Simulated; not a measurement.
**Ionisation energy and size from Mg to Ar**

How do ionisation energy and radius run along this set of elements? Each needs two runs, the species and its ion; the difference of their energies is the Δ-SCF value.

The numbers are computed with a radial shooting solver on a logarithmic mesh, Libxc functionals (non-relativistic Kohn-Sham, r2SCAN, spin-polarised, spherical densities, point nucleus; open shells are filled with parallel spins first), except any that are marked as measured or tabulated.

## 1. The system

```
species : Mg, Al, Si, P, S, Cl, Ar
runs    : 14, each species and its next ion
```

## 2. Mg, [Ne] 3s2

Settings of this run:

```text
Z 12
configuration [Ne] 3s2
relativity non-relativistic
functional r2scan,r2scan
spin polarised
nucleus point
```

## 3. Mg⁺, [Ne] 3s1

Settings of this run:

```text
Z 12
configuration [Ne] 3s1
relativity non-relativistic
functional r2scan,r2scan
spin polarised
nucleus point
```

## 4. Al, [Ne] 3s2 3p1

Settings of this run:

```text
Z 13
configuration [Ne] 3s2 3p1
relativity non-relativistic
functional r2scan,r2scan
spin polarised
nucleus point
```

## 5. Al⁺, [Ne] 3s2

Settings of this run:

```text
Z 13
configuration [Ne] 3s2
relativity non-relativistic
functional r2scan,r2scan
spin polarised
nucleus point
```

## 6. Si, [Ne] 3s2 3p2

Settings of this run:

```text
Z 14
configuration [Ne] 3s2 3p2
relativity non-relativistic
functional r2scan,r2scan
spin polarised
nucleus point
```

## 7. Si⁺, [Ne] 3s2 3p1

Settings of this run:

```text
Z 14
configuration [Ne] 3s2 3p1
relativity non-relativistic
functional r2scan,r2scan
spin polarised
nucleus point
```

## 8. P, [Ne] 3s2 3p3

Settings of this run:

```text
Z 15
configuration [Ne] 3s2 3p3
relativity non-relativistic
functional r2scan,r2scan
spin polarised
nucleus point
```

## 9. P⁺, [Ne] 3s2 3p2

Settings of this run:

```text
Z 15
configuration [Ne] 3s2 3p2
relativity non-relativistic
functional r2scan,r2scan
spin polarised
nucleus point
```

## 10. S, [Ne] 3s2 3p4

Settings of this run:

```text
Z 16
configuration [Ne] 3s2 3p4
relativity non-relativistic
functional r2scan,r2scan
spin polarised
nucleus point
```

## 11. S⁺, [Ne] 3s2 3p3

Settings of this run:

```text
Z 16
configuration [Ne] 3s2 3p3
relativity non-relativistic
functional r2scan,r2scan
spin polarised
nucleus point
```

## 12. Cl, [Ne] 3s2 3p5

Settings of this run:

```text
Z 17
configuration [Ne] 3s2 3p5
relativity non-relativistic
functional r2scan,r2scan
spin polarised
nucleus point
```

## 13. Cl⁺, [Ne] 3s2 3p4

Settings of this run:

```text
Z 17
configuration [Ne] 3s2 3p4
relativity non-relativistic
functional r2scan,r2scan
spin polarised
nucleus point
```

## 14. Ar, [Ar]

Settings of this run:

```text
Z 18
configuration [Ar]
relativity non-relativistic
functional r2scan,r2scan
spin polarised
nucleus point
```

## 15. Ar⁺, [Ne] 3s2 3p5

Settings of this run:

```text
Z 18
configuration [Ne] 3s2 3p5
relativity non-relativistic
functional r2scan,r2scan
spin polarised
nucleus point
```

Before running it: what results should come out? Wanted: for each run, species; configuration; Δ-SCF; NIST; −ε(HOMO); its level; widest level; its <r>.

The runs gave:

| species | configuration | Δ-SCF (eV) | NIST (eV) | −ε(HOMO) (eV) | its level | widest level | its <r> (bohr) |
| --- | --- | --- | --- | --- | --- | --- | --- |
| Mg | [Ne] 3s2 | 7.369 | 7.646 (exp.) | 4.811 | 3s | 3s | 3.18 |
| Al | [Ne] 3s2 3p1 | 5.908 | 5.986 (exp.) | 3.065 | 3p | 3p | 3.37 |
| Si | [Ne] 3s2 3p2 | 8.423 | 8.152 (exp.) | 4.846 | 3p | 3p | 2.72 |
| P | [Ne] 3s2 3p3 | 10.915 | 10.487 (exp.) | 6.696 | 3p | 3p | 2.31 |
| S | [Ne] 3s2 3p4 | 9.953 | 10.360 (exp.) | 5.888 | 3p | 3p | 2.12 |
| Cl | [Ne] 3s2 3p5 | 13.116 | 12.968 (exp.) | 8.302 | 3p | 3p | 1.86 |
| Ar | [Ar] | 16.171 | 15.760 (exp.) | 10.727 | 3p | 3p | 1.66 |

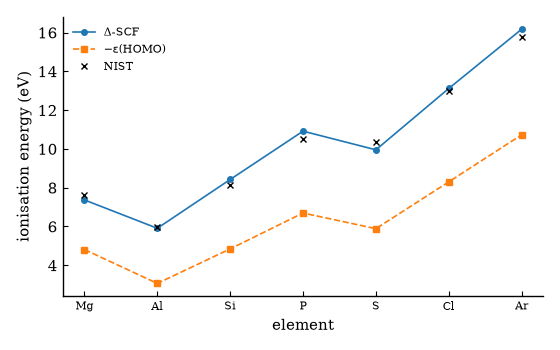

Computed and tabulated ionisation energies along the set.

What this shows: Reference values: NIST Atomic Spectra Database (exp. measured, semi-emp. semi-empirical, theory a theoretical value adopted there). By these runs, which need not match the measured order, Ar holds its electron most tightly (16.171 eV) and Al least (5.908 eV); the widest outer orbital is the 3p of Al. Against the measured or semi-empirical entries the Δ-SCF values err by +0.3 % on average (signed), at worst +4.1 % (P). Open shells are spherical and high-spin; term and fine-structure splittings are not resolved.

**Sources of the measured values.**

From NIST Atomic Spectra Database: ionisation energy of Mg 7.64624 eV; ionisation energy of Al 5.98577 eV; ionisation energy of Si 8.15168 eV; ionisation energy of P 10.4867 eV; ionisation energy of S 10.36 eV; ionisation energy of Cl 12.9676 eV; ionisation energy of Ar 15.7596 eV.

Cost: 14 timed runs behind this took 0.09 to 0.13 s of wall time each (median 0.11 s), on one thread (processor not recorded).
